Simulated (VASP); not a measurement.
# Where the states of MnO₂ lie

Pyrolusite (MnO₂) (space group P4₂/mnm, No. 136), a = 4.381 Å and c = 2.904 Å. Calculated in VASP with the PBEsol+U functional (7 × 7 × 10 k-points). An effective U acts on Mn d (5 eV). Moments: Mn 3.0 μB, half of them up and half down, so that they cancel; whether another order lies lower isn't shown here. The curves are smoothed (Gaussian, σ = 0.1 eV). Projections count the spheres around the atoms, so they don't add up to the total; percentages are shares of the projected part. Zero is the top of the valence band.

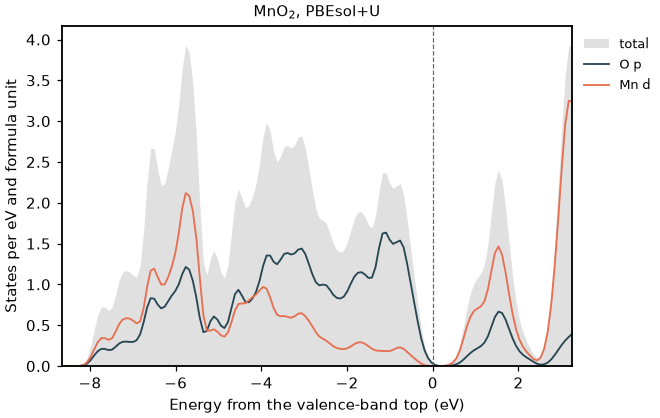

**Where in the plot is the highest peak of filled states, and what makes it?** Near −5.8 eV; mostly Mn d (61 %) with O p (35 %).

**How wide is the gap?** About 0.3 eV.

**What are the lowest empty states made of?** Mainly Mn d (68 %) with O p (27 %), counted over 1.5 eV from the edge.

Run time: 18 s on 8 MPI ranks of Intel Xeon 6975P-C (Granite Rapids), shared host (VASP, SCF and DOS, PBEsol+U+D3(BJ), spin-polarised, MnO2, 6 atoms, k-mesh 7×7×10, cutoff 520 eV).
